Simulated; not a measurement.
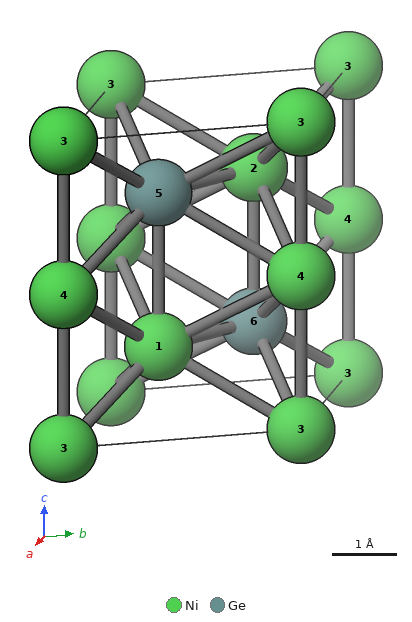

The structure (ball-and-stick view of the cell of the calculation, seen slightly off an axis; atoms are numbered from 1 in the order of the input).

Run report: Ni2Ge, single-point calculation

System: Ni2Ge (P6₃/mmc, 6 atoms in the cell).
Method: DFT, PBEsol, plane waves, PAW, no spin polarisation.

The structure derives from a Materials Project entry. Figures and captions count atoms from 1; the log counts them from 0 in places.

The input
```yaml
crystal:
  lattice:
    - [3.9296430732, 0.0, 0.0]
    - [-1.9648215366, 3.4031707292, 0.0]
    - [0.0, 0.0, 4.9388239583]
  atoms:
    - { symbol: Ni, position: [0.6666666667, 0.3333333333, 0.25] }
    - { symbol: Ni, position: [0.3333333333, 0.6666666667, 0.75] }
    - { symbol: Ni, position: [0.0, 0.0, 0.0] }
    - { symbol: Ni, position: [0.0, 0.0, 0.5] }
    - { symbol: Ge, position: [0.6666666667, 0.3333333333, 0.75] }
    - { symbol: Ge, position: [0.3333333333, 0.6666666667, 0.25] }
basis:
  ecutwfc: "350 eV"
kpoints:
  mp_grid: { grid: [12, 12, 8] }
hamiltonian:
  xc: pbesol
scf:
  occupations: { method: gaussian, width: 0.1 }
output:
  forces: true
  eigenvalues: true
  stress: true
```

Launch command:
```bash
dft run input.yaml --threads 1 --pin off --max-ram 2560MiB --backend cpu --events-out ev --progress --plain --runs-dir out
```

The program's output
```
Warning: basis.ecutwfc = 350 eV is below the records' recommended 420 eV, and the density's cutoff is lower with it unless basis.ecutrho_ratio is high enough to keep the records' density cutoff: compare with a run at a higher cutoff
Engine: dft, x86_64-unknown-linux-gnu
Pseudopotentials: kind: paw
Pseudopotential: Ni, paw, valence charge 18, recommended cutoff 420 eV (normal), Ni.paw
Pseudopotential: Ge, paw, valence charge 14, recommended cutoff 420 eV (normal), Ge.paw
Functional definition: PBEsol
  exchange = pbesol_x
  correlation = pbesol_c
Crystal: 6 atoms, lattice volume = 66.048 Å³
Basis set: ecut = 350 eV, 981 PW (Γ), exchange–correlation on 48×48×64 points (8 copies of the dense FFT grid, shifted against one another)
Bands: 60, of which v1, the nominal top of the filled ones, is band 50 counted from 1 (49 counted from 0)
Symmetry: 24 space group operations
Space group: P63/mmc (ITA 194), of the structure as read, at distance tolerance 4.0e-5 Å
k-points: 95 of 1152
Non-local potential: Ni, projectors of the file, l = 0: 3, l = 1: 2, l = 2: 3, l = 3: 1
Non-local potential: Ge, projectors of the file, l = 0: 2, l = 1: 2, l = 2: 3, l = 3: 1
PAW form: soft (Blöchl's): semilocal exchange-correlation on the pseudo side does not see the compensation charge
PAW frozen core: Ni, regenerated for the run's functional, and the local potential with it (the file was generated under x = pbe(κ = 0.804, μ = 0.2195149727645171), c = pbe(β = 0.06672455060314922))
PAW frozen core: Ge, regenerated for the run's functional, and the local potential with it (the file was generated under x = pbe(κ = 0.804, μ = 0.2195149727645171), c = pbe(β = 0.06672455060314922))
PAW one-centre angular grid: Ni, 590 points (default); XC on 64 Gauss nodes
PAW one-centre angular grid: Ge, 590 points (default); XC on 64 Gauss nodes
Initial density: superposition of atomic densities (neutral atoms: chi_scale 0, normalization atom), corrected by the library's trained network
Initial wavefunctions: pseudopotential atomic-orbital guess
Functional: x = pbesol(κ = 0.804, μ = 0.12345679012345678), c = pbesol(β = 0.046)
SCF iter   1: F=—  HF=-31728.785779 eV  |F-HF|=—  |Δ(HF+E_count)|=         —  Δρ=2.25e-2  dr2=1.88e-1  ethr=1.77e-3  ⟨swp⟩=5.2  Hψ=17214  notcnv=0  defer=116
preconditioner: auto → Kerker (q_TF=auto, 2.924 Å⁻¹)  [metal: Δε(μ)=0.007 eV  Ē_g=14.743 eV  σ=0.100 eV  W_gap=0.04  n_scr=22 (ndim 8)  ℏωp=37.7 eV  f_vac=0.000  D(μ)=3.77/eV (n_scr^D=40)]
SCF iter   2: F=—  HF=-31728.748908 eV  |F-HF|=—  |Δ(HF+E_count)|=   3.69e-2  Δρ=4.65e-3  dr2=9.17e-3  ethr=1.88e-4  ⟨swp⟩=2.0  Hψ=8542  notcnv=0  defer=328
SCF iter   3: F=—  HF=-31728.747864 eV  |F-HF|=—  |Δ(HF+E_count)|=   1.04e-3  Δρ=1.28e-3  dr2=6.50e-4  ethr=9.17e-6  ⟨swp⟩=2.3  Hψ=7547  notcnv=0  defer=328
SCF iter   4: F=—  HF=-31728.747839 eV  |F-HF|=—  |Δ(HF+E_count)|=   2.45e-5  Δρ=3.72e-4  dr2=7.35e-5  ethr=6.50e-7  ⟨swp⟩=2.2  Hψ=8541  notcnv=0  defer=328
SCF iter   5: F=—  HF=-31728.747913 eV  |F-HF|=—  |Δ(HF+E_count)|=   7.36e-5  Δρ=1.72e-4  dr2=1.52e-5  ethr=7.35e-8  ⟨swp⟩=2.0  Hψ=8287  notcnv=0  defer=328
SCF iter   6: F=—  HF=-31728.747911 eV  |F-HF|=—  |Δ(HF+E_count)|=   2.07e-6  Δρ=3.58e-5  dr2=9.47e-7  ethr=1.52e-8  ⟨swp⟩=2.0  Hψ=7453  notcnv=0  defer=328
SCF iter   7: F=—  HF=-31728.747910 eV  |F-HF|=—  |Δ(HF+E_count)|=   3.94e-7  Δρ=2.02e-5  dr2=2.07e-7  ethr=1.00e-10  ⟨swp⟩=8.6  Hψ=24133  notcnv=0
SCF iter   8: F=-31728.747910 eV  HF=-31728.747910 eV  |F-HF|=3.86e-8  |Δ(HF+E_count)|=   3.45e-8  Δρ=8.07e-6  dr2=3.23e-8  ethr=1.00e-10  ⟨swp⟩=4.6  Hψ=18501  notcnv=0
SCF 1 converged in 8 iterations: F = -31728.747910 eV  dr2 = 3.23e-8
  greatest PAW one-centre occupation: 1.001 electrons in one spin orbital (limit 2), on the Ni atom at site 1 (counted from 0), in its partial waves of l = 1
```

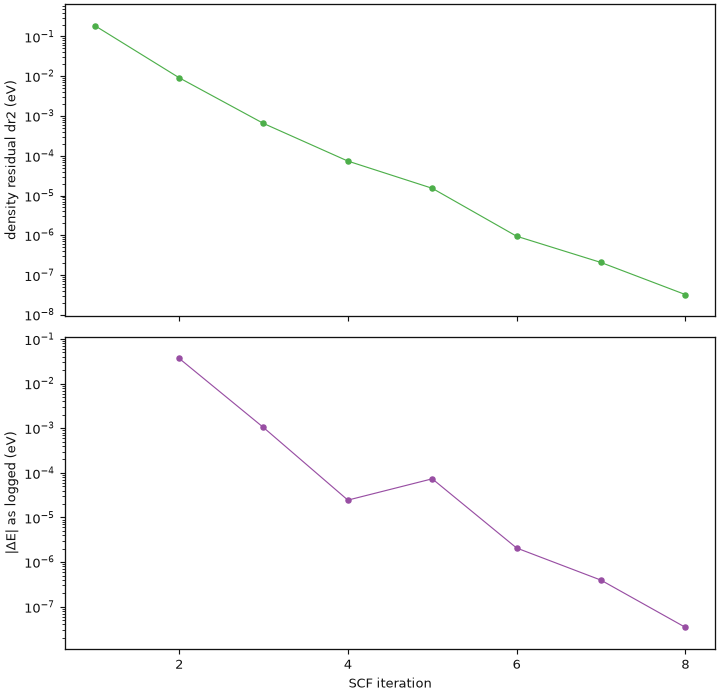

Convergence of the self-consistent field: density residual dr2 and size of the energy change against the SCF iteration. The residual falls at every step.

```
SCF converged after 8 iterations
Free energy (F): -31728.747910 eV
Harris-Foulkes:  -31728.747910 eV  (|F-HF|=3.86e-8)
Internal energy: -31728.729537 eV  (E = F + TS)
E sigma→0 (E₀):  -31728.738724 eV
Entropy (-TS):   -0.018374 eV (-3.062 meV/atom)
Fermi energy:    19.081394 eV
--- Per-component energies (eV) ---
  E_band       = -1104.088581
  E_kinetic    = 1375.853485
  E_local      = -17446.550046  (includes V_loc(G=0)·N_el)
  E_nonlocal   = 3414.837161
  E_hartree    = 7448.107220
  E_xc         = -494.321431
  E_vxc        = -575.554925  (∫ρ·V_xc dr)
  E_paw        = -10363.912946  (= ΣΔE_a)
  E_vpaw       = -2768.896565  (= ΣTr[D̂ρ^β])
  E_aug_tail   = 0.005564  (compensation charges beyond the density's cutoff)
  E_ewald      = -15665.373571
  E_core_change = 2.625028  (= ΣΔE_core)
  E_smearing   = -0.018374  (= −TS)
  E_closure    = 0.000000  (closes the sum)
  Σ components = -31728.747910   (vs F -31728.747910, Δ=0.00e0)
--- Forces (eV/Å), atoms counted from 1 ---
  atom   1  Ni     0.00000000    -0.00000000     0.00000000
  atom   2  Ni    -0.00000000     0.00000000     0.00000000
  atom   3  Ni    -0.00000000    -0.00000000    -0.00000000
  atom   4  Ni    -0.00000000     0.00000000    -0.00000000
  atom   5  Ge     0.00000000    -0.00000000     0.00000000
  atom   6  Ge    -0.00000000     0.00000000     0.00000000
  max |Σ_I F_I| component: 9.25e-18 eV/Å
--- Stress (GPa, compression-positive) ---
        8.191874       0.000000       0.000000
        0.000000       8.191874       0.000000
        0.000000       0.000000       8.191644
  P = ⅓ Tr σ = 8.1918 GPa (81.918 kbar)
--- Band table (eV; the first three rows and the last of 95) ---
  k-point 0: bands = ["-84.1026", "-84.1018", "-83.8407", "-83.8281", "-44.7185", "-44.7185", "-44.7157", "-44.7157", "-44.5973", "-44.5932", "-44.4883", "-44.3845", "-44.3845", "-44.3766", "-44.3766", "-44.3566", "-5.8309", "-5.8199", "-5.7988", "-5.7988", "-5.7631", "-5.7631", "-5.7628", "-5.7628", "-5.7598", "-5.7598", "5.6554", "9.9559", "12.4548", "13.9305", "13.9305", "15.1035", "15.1035", "15.3170", "15.4928", "15.4928", "15.8852", "15.8852", "17.0521", "17.0521", "17.2488", "17.7482", "17.7482", "17.7871", "17.7871", "17.9437", "18.4517", "18.4517", "19.2474", "21.3573", "21.8873", "21.8873", "22.0120", "22.0120", "22.3117", "23.6996", "23.6996", "23.7164", "27.8699", "27.8699"]
  k-point 1: bands = ["-84.1026", "-84.1018", "-83.8402", "-83.8286", "-44.7183", "-44.7183", "-44.7156", "-44.7156", "-44.5969", "-44.5935", "-44.4832", "-44.3839", "-44.3839", "-44.3769", "-44.3769", "-44.3615", "-5.8295", "-5.8197", "-5.7979", "-5.7979", "-5.7673", "-5.7673", "-5.7619", "-5.7619", "-5.7567", "-5.7567", "5.7513", "9.5613", "12.7989", "13.9513", "13.9513", "14.9636", "14.9636", "15.3400", "15.6009", "15.6009", "15.8845", "15.8845", "17.1143", "17.1143", "17.1887", "17.7508", "17.7508", "17.7799", "17.7799", "17.9628", "18.4074", "18.4074", "19.3746", "21.4010", "21.9219", "21.9219", "21.9342", "22.1209", "22.1209", "23.5775", "23.5775", "24.1100", "27.0247", "27.0247"]
  k-point 2: bands = ["-84.1025", "-84.1019", "-83.8388", "-83.8300", "-44.7179", "-44.7179", "-44.7160", "-44.7160", "-44.5968", "-44.5939", "-44.4691", "-44.3830", "-44.3830", "-44.3778", "-44.3778", "-44.3756", "-5.8268", "-5.8191", "-5.7956", "-5.7956", "-5.7738", "-5.7738", "-5.7599", "-5.7599", "-5.7543", "-5.7543", "6.0366", "8.7582", "13.4678", "14.0139", "14.0139", "14.7210", "14.7210", "15.3522", "15.7500", "15.7500", "15.8855", "15.8855", "17.0694", "17.2801", "17.2801", "17.7587", "17.7587", "17.7608", "17.7608", "17.8734", "18.2796", "18.2796", "19.8129", "21.3722", "21.6212", "22.0233", "22.0233", "22.4171", "22.4171", "23.3025", "23.3025", "24.6813", "25.8469", "25.8469"]
  k-point 94: bands = ["-84.1020", "-84.1020", "-83.8346", "-83.8346", "-44.7194", "-44.7194", "-44.7176", "-44.7176", "-44.5977", "-44.5977", "-44.4207", "-44.4207", "-44.3834", "-44.3834", "-44.3759", "-44.3759", "-5.8168", "-5.8168", "-5.7826", "-5.7826", "-5.7765", "-5.7765", "-5.7662", "-5.7662", "-5.7632", "-5.7632", "9.2337", "9.2337", "12.2129", "12.2129", "13.1325", "13.1325", "15.1808", "15.1808", "16.0777", "16.0777", "16.1959", "16.1959", "16.5685", "16.5685", "16.8728", "16.8728", "17.4578", "17.4578", "17.7371", "17.7371", "17.8877", "17.8877", "17.9290", "17.9290", "18.8476", "18.8476", "24.6595", "24.6595", "25.7194", "25.7194", "27.2050", "27.2050", "28.1094", "28.1094"]
```

Key numbers

| quantity | value |
| --- | --- |
| outcome | converged |
| space group (tolerance 0.01 Å) | P6₃/mmc (194) |
| electrons treated | 100 |
| free energy | −31728.7479 eV |
| Fermi energy | 19.081 eV |
| gap on the k-point mesh | none (metallic) |
| pressure | 8.19 GPa |
| largest force (length of the vector) | under 0.001 eV/Å |
| hardware | 1 thread of Intel Xeon @ 2.50GHz (Skylake/Cascade Lake), 32 GiB of memory available, shared host |
| wall time | 24 s |
| peak memory | 0.55 GiB |

Notes

Settings chosen away from the usual ones: basis.ecutwfc set to 350 eV (from 420). These settings are looser than, or depart from, a standard set-up, so the numbers are not reference values for this system. The program warns: the cutoff is below the recommended one. The run has no spin polarisation, so a magnetic state may lie lower.
